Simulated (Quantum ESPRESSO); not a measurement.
# Energy-loss spectra of BP at finite momentum

What would EELS show for BP at finite q?

Method: DFT, PBE, plane waves with norm-conserving potentials (PseudoDojo), scalar-relativistic, Liouville-Lanczos linear response at finite momentum transfer, in Quantum ESPRESSO 7.5.

## Step 1: The structure

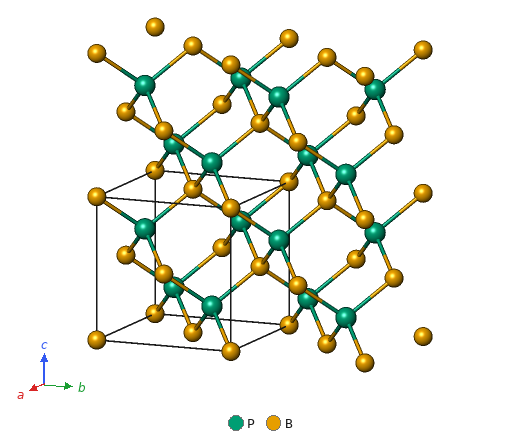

The cell as given, slightly off an axis (phosphorus teal, boron orange). 1×2×2 cells are drawn. This picture shows the conventional cell, with its axes. Bonds to atoms that aren't drawn are left out. Some periodic images of atoms are drawn too.

## Step 2: Ground state

The self-consistent density comes first; it also tells whether there is a gap, which decides the occupations and the need for a Drude term.

This step: DFT, PBE, plane waves with norm-conserving potentials (PseudoDojo), scalar-relativistic, ground state (Quantum ESPRESSO 7.5).

The input, scf.in:

```
&control
  calculation = 'scf'
  prefix = 'x'
  outdir = './tmp'
  pseudo_dir = './'
  verbosity = 'high'
/
&system
  ibrav = 0
  nat = 2
  ntyp = 2
  ecutwfc = 70
  occupations = 'smearing'
  smearing = 'fd'
  degauss = 0.003675
  nbnd = 8
/
&electrons
  conv_thr = 1e-09
  electron_maxstep = 100
/
ATOMIC_SPECIES
  P 1.0 P.upf
  B 1.0 B.upf
CELL_PARAMETERS angstrom
  0.000000000000 2.269000000000 2.269000000000
  2.269000000000 0.000000000000 2.269000000000
  2.269000000000 2.269000000000 0.000000000000
ATOMIC_POSITIONS crystal
  P 0.750000000000 0.750000000000 0.750000000000
  B 0.000000000000 0.000000000000 0.000000000000
K_POINTS automatic
  8 8 8 0 0 0
```

The run is started by

```bash
$ mpirun -n 4 pw.x -nk 4 -in scf.in
```

The log of the run:

```text
for quantum simulation of materials; please cite

     using ibrav=0 with symmetry is DISCOURAGED, use correct ibrav instead

     G-vector sticks info
     --------------------
     sticks:   dense  smooth     PW     G-vecs:    dense   smooth      PW
     Sum         703     703    211                12387    12387    2109

     Using Slab Decomposition

     bravais-lattice index     =            0
     lattice parameter (alat)  =       6.0638  a.u.
[...]
hartree contribution      =       1.26169359 Ry
     xc contribution           =      -6.64453832 Ry
     ewald contribution        =     -20.98323954 Ry

     convergence has been achieved in   8 iterations

     XML data file, charge density, pseudopotentials, collected wavefunctions

                                        0.00s GPU  (     252 calls)

=------------------------------------------------------------------------------=
   JOB DONE.
=------------------------------------------------------------------------------=
[key lines of the parts left out:]
!    total energy              =     -19.79352944 Ry
the Fermi energy is     9.8611 ev
```

Elapsed: 2.2 s, on 4 MPI ranks of Arm Neoverse V2, shared host; peak memory 0.05 GiB; 8.4 s of CPU time.

This step gave:

```
total energy           : -19.79 Ry
gap on the k-mesh      : 1.280 eV
direct gap on the mesh : 3.407 eV
```

There is a gap, 1.28 eV on this mesh (points off the mesh can give less).

## Step 3: Ground state with the final occupations

The ground state once more, with the occupations that the first run showed to fit.

Edit scf.in of step 2 so:

```diff
@@ -12,6 +12,3 @@
   ecutwfc = 70
-  occupations = 'smearing'
-  smearing = 'fd'
-  degauss = 0.003675
-  nbnd = 8
+  occupations = 'fixed'
 /
```

The run is started by

```bash
$ mpirun -n 4 pw.x -nk 4 -in scf.in
```

The log of the run:

```text
[banner, memory and clock lines left out]

     using ibrav=0 with symmetry is DISCOURAGED, use correct ibrav instead

     G-vector sticks info

     bravais-lattice index     =            0
     lattice parameter (alat)  =       6.0638  a.u.
     unit-cell volume          =     157.6631 (a.u.)^3
     number of atoms/cell      =            2
     number of atomic types    =            2
     number of electrons       =         8.00
     number of Kohn-Sham states=            4
[...]
!    total energy              =     -19.79352944 Ry
     estimated scf accuracy    <          9.2E-10 Ry

     The total energy is the sum of the following terms:
     one-electron contribution =       6.57254981 Ry
     hartree contribution      =       1.26170107 Ry
     xc contribution           =      -6.64454077 Ry
     ewald contribution        =     -20.98323954 Ry

     convergence has been achieved in  19 iterations

     XML data file, charge density, pseudopotentials, collected wavefunctions

                                        0.00s GPU  (     742 calls)
```

The job ended after 3.2 s (4 MPI ranks; peak memory 0.05 GiB).

## Step 4: Loss function, TDDFT

At finite momentum transfer the loss function −Im 1/ε shows plasmons and single-particle transitions.

This step: DFT, PBE, plane waves with norm-conserving potentials (PseudoDojo), scalar-relativistic, Liouville-Lanczos linear response at finite momentum transfer (Quantum ESPRESSO 7.5).

The input, eels.in:

```
&lr_input
  prefix = 'x'
  outdir = './tmp'
  restart = .false.
/
&lr_control
  calculator = 'lanczos'
  itermax = 300
  q1 = 0.15321
  q2 = 0.0
  q3 = 0.0
  approximation = 'TDDFT'
  pseudo_hermitian = .true.
/
```

The input, spectrum.in:

```
&lr_input
  prefix = 'x'
  outdir = './tmp'
  eels = .true.
  itermax0 = 300
  itermax = 20000
  extrapolation = 'osc'
  epsil = 0.02205
  units = 1
  start = 0.0
  end = 40
  increment = 0.08
/
```

The run is started by

```bash
$ mpirun -n 4 turbo_eels.x -nk 4 -in eels.in
$ turbo_spectrum.x -in spectrum.in
```

The log of the run:

```text
[banner, memory and clock lines left out]

     IMPORTANT: XC functional enforced from input :
     Exchange-correlation= PBE
                           (   1   4   3   4   0   0   0)
     Any further DFT definition will be discarded

     G-vector sticks info

     I. Timrov, N. Vast, R. Gebauer, and S. Baroni,
     Electron energy loss and inelastic x-ray scattering cross sections
     from time-dependent density-functional perturbation theory
     Phys. Rev. B 88, 064301 (2013); ibid. 91, 139901 (2015).

     I. Timrov, N. Vast, R. Gebauer, and S. Baroni,
     to time-dependent density-functional perturbation theory
     Comp. Phys. Commun. 196, 460 (2015).

     O. Motornyi, N. Vast, I. Timrov, O. Baseggio, S. Baroni, and A. Dal Corso
     Electron energy loss spectroscopy of bulk gold with ultrasoft
     pseudopotentials and the Liouville-Lanczos method
     Phys. Rev. B  102, 035156 (2020).

     Using the TDDFT approximation

     Transferred momentum: q = (   0.15321   0.00000   0.00000  ) in units 2*pi/a

     G-vector sticks info

     bravais-lattice index     =            0
     lattice parameter (alat)  =       6.0638  a.u.
     unit-cell volume          =     157.6631 (a.u.)^3
     number of atoms/cell      =            2
     number of atomic types    =            2
     number of electrons       =         8.00
     number of Kohn-Sham states=            4
     kinetic-energy cutoff     =      70.0000  Ry
     charge density cutoff     =     280.0000  Ry
     Exchange-correlation= PBE
                           (   1   4   3   4   0   0   0)

     celldm(1)=   6.063849  celldm(2)=   0.000000  celldm(3)=   0.000000
     celldm(4)=   0.000000  celldm(5)=   0.000000  celldm(6)=   0.000000

     crystal axes: (cart. coord. in units of alat)
               a(1) = (   0.000000   0.707107   0.707107 )
               a(2) = (   0.707107   0.000000   0.707107 )
               a(3) = (   0.707107   0.707107   0.000000 )

     reciprocal axes: (cart. coord. in units 2 pi/alat)
               b(1) = ( -0.707107  0.707107  0.707107 )
               b(2) = (  0.707107 -0.707107  0.707107 )
               b(3) = (  0.707107  0.707107 -0.707107 )

     ./P.upf
     Pseudo is Norm-conserving + core correction, Zval =  5.0
     Generated using ONCVPSP code by D. R. Hamann
     Using radial grid of 1298 points,  6 beta functions with:
                l(1) =   0
                l(2) =   0
                l(3) =   1
                l(4) =   1
                l(5) =   2
                l(6) =   2

     ./B.upf
     Pseudo is Norm-conserving + core correction, Zval =  3.0
     Generated using ONCVPSP code by D. R. Hamann
     Using radial grid of 1534 points,  4 beta functions with:
                l(1) =   0
                l(2) =   0
                l(3) =   1
                l(4) =   1

     atomic species   valence    mass     pseudopotential
     P                 5.00     1.00000     P ( 1.00)
     B                 3.00     1.00000     B ( 1.00)

     24 Sym. Ops. (no inversion) found

   Cartesian axes

     site n.     atom                  positions (alat units)
         1        P      tau(   1) = (   1.0606602   1.0606602   1.0606602  )
         2        B      tau(   2) = (   0.0000000   0.0000000   0.0000000  )

     number of k points=   328

     Number of k-points >= 100: set verbosity='high' to print them.

     Dense  grid:    12387 G-vectors     FFT dimensions: (  36,  36,  36)

     The potential is recalculated from file :

     Starting wfcs are    8 atomic wfcs

     Band Structure Calculation
     Davidson diagonalization with overlap

     ethr =  1.00E-11,  avg # of iterations = 14.8

     End of band structure calculation

     Number of k-points >= 100: set verbosity='high' to print the bands.

     highest occupied level (ev):     9.2414

     XML data file, pseudopotentials, collected wavefunctions

     bravais-lattice index     =            0
     lattice parameter (a_0)   =       6.0638  a.u.
     unit-cell volume          =     157.6631 (a.u.)^3
     number of atoms/cell      =            2
     number of atomic types    =            2
     kinetic-energy cut-off    =      70.0000  Ry
     charge density cut-off    =     280.0000  Ry
     Exchange-correlation= PBE
                           (   1   4   3   4   0   0   0)

     celldm(1)=    6.06385  celldm(2)=    0.00000  celldm(3)=    0.00000
     celldm(4)=    0.00000  celldm(5)=    0.00000  celldm(6)=    0.00000

     crystal axes: (cart. coord. in units of a_0)
               a(1) = (  0.0000  0.7071  0.7071 )
               a(2) = (  0.7071  0.0000  0.7071 )
               a(3) = (  0.7071  0.7071  0.0000 )

     reciprocal axes: (cart. coord. in units 2 pi/a_0)
               b(1) = ( -0.7071  0.7071  0.7071 )
               b(2) = (  0.7071 -0.7071  0.7071 )
               b(3) = (  0.7071  0.7071 -0.7071 )

     Atoms inside the unit cell:

   Cartesian axes

     site n.  atom      mass           positions (a_0 units)
        1     P       1.0000   tau( 1) = (    1.06066    1.06066    1.06066  )
        2     B       1.0000   tau( 2) = (    0.00000    0.00000    0.00000  )

      4 Sym.Ops. (no q -> -q+G )

                                    s                        frac. trans.

      isym =  1     identity

 cryst.   s( 1) = (     1          0          0      )
                  (     0          1          0      )
                  (     0          0          1      )

 cart.    s( 1) = (  1.0000000 -0.0000000  0.0000000 )
                  ( -0.0000000  1.0000000  0.0000000 )
                  ( -0.0000000  0.0000000  1.0000000 )

 cryst.   s( 2) = (    -1          0          0      )
                  (    -1          0          1      )
                  (    -1          1          0      )

 cart.    s( 2) = (  1.0000000  0.0000000 -0.0000000 )
                  ( -0.0000000 -1.0000000 -0.0000000 )
                  ( -0.0000000 -0.0000000 -1.0000000 )

 cryst.   s( 3) = (    -1          0          0      )
                  (    -1          1          0      )
                  (    -1          0          1      )

 cart.    s( 3) = (  1.0000000 -0.0000000  0.0000000 )
                  ( -0.0000000 -0.0000000 -1.0000000 )
                  ( -0.0000000 -1.0000000 -0.0000000 )

 cryst.   s( 4) = (     1          0          0      )
                  (     0          0          1      )
                  (     0          1          0      )

 cart.    s( 4) = (  1.0000000  0.0000000 -0.0000000 )
                  ( -0.0000000  0.0000000  1.0000000 )
                  ( -0.0000000  1.0000000  0.0000000 )

     G cutoff =  260.7925  (  12387 G-vectors)     FFT grid: ( 36, 36, 36)
     number of k points=   328
                       cart. coord. in units 2pi/a_0
        k(    1) = (   0.0000000   0.0000000   0.0000000), wk =   0.0039062
        k(    2) = (   0.1532100   0.0000000   0.0000000), wk =   0.0000000
        k(    3) = (   0.0883883   0.0883883  -0.0883883), wk =   0.0078125
        k(    4) = (   0.2415983   0.0883883  -0.0883883), wk =   0.0000000
        k(    5) = (   0.1767767   0.1767767  -0.1767767), wk =   0.0078125
        k(    6) = (   0.3299867   0.1767767  -0.1767767), wk =   0.0000000
        k(    7) = (   0.2651650   0.2651650  -0.2651650), wk =   0.0078125
        k(    8) = (   0.4183750   0.2651650  -0.2651650), wk =   0.0000000
        k(    9) = (  -0.3535534  -0.3535534   0.3535534), wk =   0.0078125
        k(   10) = (  -0.2003434  -0.3535534   0.3535534), wk =   0.0000000
        k(   11) = (   0.1767767   0.0000000   0.0000000), wk =   0.0039062
        k(   12) = (   0.3299867   0.0000000   0.0000000), wk =   0.0000000
        k(   13) = (   0.2651650   0.0883883  -0.0883883), wk =   0.0078125
        k(   14) = (   0.4183750   0.0883883  -0.0883883), wk =   0.0000000
        k(   15) = (   0.3535534   0.1767767  -0.1767767), wk =   0.0078125
        k(   16) = (   0.5067634   0.1767767  -0.1767767), wk =   0.0000000
[...]
k(  321) = (   0.1767767  -0.0000000  -0.7071068), wk =   0.0078125
        k(  322) = (   0.3299867  -0.0000000  -0.7071068), wk =   0.0000000
        k(  323) = (  -0.1767767  -0.0000000   0.7071068), wk =   0.0078125
        k(  324) = (  -0.0235667  -0.0000000   0.7071068), wk =   0.0000000
        k(  325) = (  -0.0000000  -0.7071068   0.1767767), wk =   0.0156250
        k(  326) = (   0.1532100  -0.7071068   0.1767767), wk =   0.0000000
        k(  327) = (   0.3535534   0.0000000  -0.7071068), wk =   0.0078125
        k(  328) = (   0.5067634   0.0000000  -0.7071068), wk =   0.0000000

     ./P.upf
     Pseudo is Norm-conserving + core correction, Zval =  5.0
     Generated using ONCVPSP code by D. R. Hamann
     Using radial grid of 1298 points,  6 beta functions with:
                l(1) =   0
                l(2) =   0
                l(3) =   1
                l(4) =   1
                l(5) =   2
                l(6) =   2

     ./B.upf
     Pseudo is Norm-conserving + core correction, Zval =  3.0
     Generated using ONCVPSP code by D. R. Hamann
     Using radial grid of 1534 points,  4 beta functions with:
                l(1) =   0
                l(2) =   0
                l(3) =   1
                l(4) =   1

     LANCZOS LINEAR-RESPONSE SPECTRUM CALCULATION

     Using the pseudo-Hermitian Lanczos algorithm

     Number of Lanczos iterations =    300

     Lanczos iteration:      1
     alpha(00000001)=  0.000000
     beta (00000001)=  0.311800
     gamma(00000001)=  0.311800
     z1=       1  0.000000000000000E+00  0.000000000000000E+00

     Lanczos iteration:      2
     alpha(00000002)=  0.000000
     beta (00000002)=  3.267160
     gamma(00000002)=  3.267160
     z1=       1  0.954346607091145E-01 -0.303562300139296E-16

     Lanczos iteration:      3
     alpha(00000003)=  0.000000
     beta (00000003)= 23.959520
     gamma(00000003)= 23.959520
     z1=       1  0.000000000000000E+00  0.000000000000000E+00

     Lanczos iteration:      4
     alpha(00000004)=  0.000000
     beta (00000004)= 45.127775
     gamma(00000004)= 45.127775
     z1=       1 -0.506687659436621E-01  0.388496037250420E-15

     Lanczos iteration:      5
     alpha(00000005)=  0.000000
     beta (00000005)= 34.586197
     gamma(00000005)= 34.586197
     z1=       1  0.000000000000000E+00  0.000000000000000E+00

     Lanczos iteration:      6
     alpha(00000006)=  0.000000
     beta (00000006)= 38.812564
     gamma(00000006)= 38.812564
     z1=       1  0.451513572349954E-01 -0.104705686276392E-14

     Lanczos iteration:      7
     alpha(00000007)=  0.000000
     beta (00000007)= 30.484483
     gamma(00000007)= 30.484483
     z1=       1  0.000000000000000E+00  0.000000000000000E+00

     Lanczos iteration:      8
     alpha(00000008)=  0.000000
     beta (00000008)= 32.262600
     gamma(00000008)= 32.262600
     z1=       1 -0.426628908036907E-01  0.219868353613897E-14

     Lanczos iteration:      9
     alpha(00000009)=  0.000000
     beta (00000009)= 35.145883
     gamma(00000009)= 35.145883
     z1=       1  0.000000000000000E+00  0.000000000000000E+00

     Lanczos iteration:     10
     alpha(00000010)=  0.000000
     beta (00000010)= 32.976985
     gamma(00000010)= 32.976985
     z1=       1  0.454688306796516E-01 -0.351495908107460E-14

[... 280 further cycles ...]
     Lanczos iteration:    291
     alpha(00000291)=  0.000000
     beta (00000291)= 34.712064
     gamma(00000291)= 34.712064
     z1=       1  0.000000000000000E+00  0.000000000000000E+00

     Lanczos iteration:    292
     alpha(00000292)=  0.000000
     beta (00000292)= 35.205996
     gamma(00000292)= 35.205996
     z1=       1 -0.195199726245423E-02  0.148731023428151E-14

     Lanczos iteration:    293
     alpha(00000293)=  0.000000
     beta (00000293)= 34.817098
     gamma(00000293)= 34.817098
     z1=       1  0.000000000000000E+00  0.000000000000000E+00

     Lanczos iteration:    294
     alpha(00000294)=  0.000000
     beta (00000294)= 35.227028
     gamma(00000294)= 35.227028
     z1=       1  0.192928234560546E-02 -0.176516753416702E-14

     Lanczos iteration:    295
     alpha(00000295)=  0.000000
     beta (00000295)= 34.764993
     gamma(00000295)= 34.764993
     z1=       1  0.000000000000000E+00  0.000000000000000E+00

     Lanczos iteration:    296
     alpha(00000296)=  0.000000
     beta (00000296)= 35.215716
     gamma(00000296)= 35.215716
     z1=       1 -0.190458967675856E-02  0.201638141269665E-14

     Lanczos iteration:    297
     alpha(00000297)=  0.000000
     beta (00000297)= 34.904768
     gamma(00000297)= 34.904768
     z1=       1  0.000000000000000E+00  0.000000000000000E+00

     Lanczos iteration:    298
     alpha(00000298)=  0.000000
     beta (00000298)= 35.177872
     gamma(00000298)= 35.177872
     z1=       1  0.188980340601777E-02 -0.225384964055823E-14

     Lanczos iteration:    299
     alpha(00000299)=  0.000000
     beta (00000299)= 34.664970
     gamma(00000299)= 34.664970
     z1=       1  0.000000000000000E+00  0.000000000000000E+00

     Lanczos iteration:    300
     alpha(00000300)=  0.000000
     beta (00000300)= 35.245339
     gamma(00000300)= 35.245339
     z1=       1 -0.185868492828425E-02  0.245191897791123E-14
     End of Lanczos iterations

     Finished linear response calculation...

                                        0.00s GPU  (     150 calls)
                                        0.00s GPU  (    6150 calls)

     US routines

     EELS routines
                                        0.00s GPU  (     150 calls)
```

Wall time 73 s (4 MPI ranks); peak memory 0.1 GiB.

Read-outs, printed or worked out from the files:

- f-sum rule violated by: 16.07 %
- centre of weight of the strongest loss peak in the window: 22.78 eV

(Part 1 of 2 ends here.)

[Machine, clock, banner and «Message from routine» lines are left out of the logs.]

[Logs are printed without paths, hosts, clocks, repeated set-up lines and the standing remarks that a program may print on its own settings, such as how far it seeks lower states.]

[Hosts, paths, dates, database ids (printed as entryN), source tags and the programs' standing remarks are cut or masked in the printed files.]
